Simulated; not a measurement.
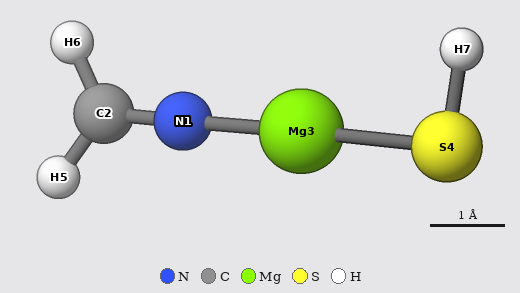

Fig. 1: The structure as given in the input (ball-and-stick view, seen at a tilt; atoms are numbered from 1 in the order of the input). Sticks mark near contacts.

Single-point calculation of CH3MgNS

- system: CH3MgNS
- method: RKS r2SCAN-D4/def2-TZVPP

The geometry comes from this level: PBE0-D4/def2-TZVP.

## Input file
```yaml
crystal:
  periodic: [false, false, false]
  atoms:
    - {symbol: N, position_ang: [0.294066, 0.178520, 0.890445]}
    - {symbol: C, position_ang: [0.388872, 0.947166, 1.864015]}
    - {symbol: Mg, position_ang: [0.154998, -0.954472, -0.574912]}
    - {symbol: S, position_ang: [-0.022719, -2.379978, -2.351675]}
    - {symbol: H, position_ang: [0.287129, 0.609816, 2.913120]}
    - {symbol: H, position_ang: [0.583009, 2.031959, 1.762972]}
    - {symbol: H, position_ang: [0.184660, -1.396739, -3.245694]}
basis:
  gaussian: {orbitals: def2-TZVPP}
hamiltonian: {xc: r2scan, dispersion: d4}
```

Run on 2 threads of Intel Xeon @ 2.90GHz, 15 GiB of memory available, shared host.

Launch command:
```bash
dft run in.yaml --threads 2 --pin off --events-out ev --progress --plain --max-ram 4352MiB
```

## What the program printed
```
Functional definition: r2SCAN
  name "r2SCAN"
  cite "Furness, Kaplan, Ning, Perdew & Sun, J. Phys. Chem. Lett. 11, 8208 (2020) doi:10.1021/acs.jpclett.0c02405"
  cite "Furness, Kaplan, Ning, Perdew & Sun, J. Phys. Chem. Lett. 11, 9248 (2020) doi:10.1021/acs.jpclett.0c03077"
  parent r2scan
  parameter k0 = 0.174
  parameter k1 = 0.065
  parameter a1 = 4.9479
  exchange = r2scan_x(k0 = k0, k1 = k1, a1 = a1)
  correlation = r2scan_c
1084 factors; their error is unknown
mean field evaluation 1: about -18845.0915 eV, gradient 6.6e1 eV
mean field evaluation 2: about -18798.9543 eV, gradient 1.3e2 eV
mean field evaluation 4: about -18853.9816 eV, gradient 1.9e1 eV
mean field evaluation 8: about -18854.8872 eV, gradient 1.2e-1 eV
mean field evaluation 16: about -18854.8709 eV, gradient 8.0e-4 eV
mean field -18854.87090862 eV, -692.9037256013 hartree, gradient 1.8e-5 eV, S^2 0.000000; 0 other end points of the search recorded, 0 dependent functions left out
reference -18854.87092164 eV, -692.9037260798 hartree; 22, 22 occupied and 156, 156 virtual orbitals, 1084 factors
Total energy: -18854.89822196 eV, -692.9047293479 hartree
```

## Results in brief

| quantity | value |
| --- | --- |
| outcome | converged |
| total energy | −18854.8982 eV |
| mean-field energy | −18854.8709 eV |
| dispersion energy | −0.0273 eV |
| SCF solution under orbital rotations | stable |
| wall time | 2.5 s (CPU time 4.7 s) |
| peak memory | 0.23 GiB |
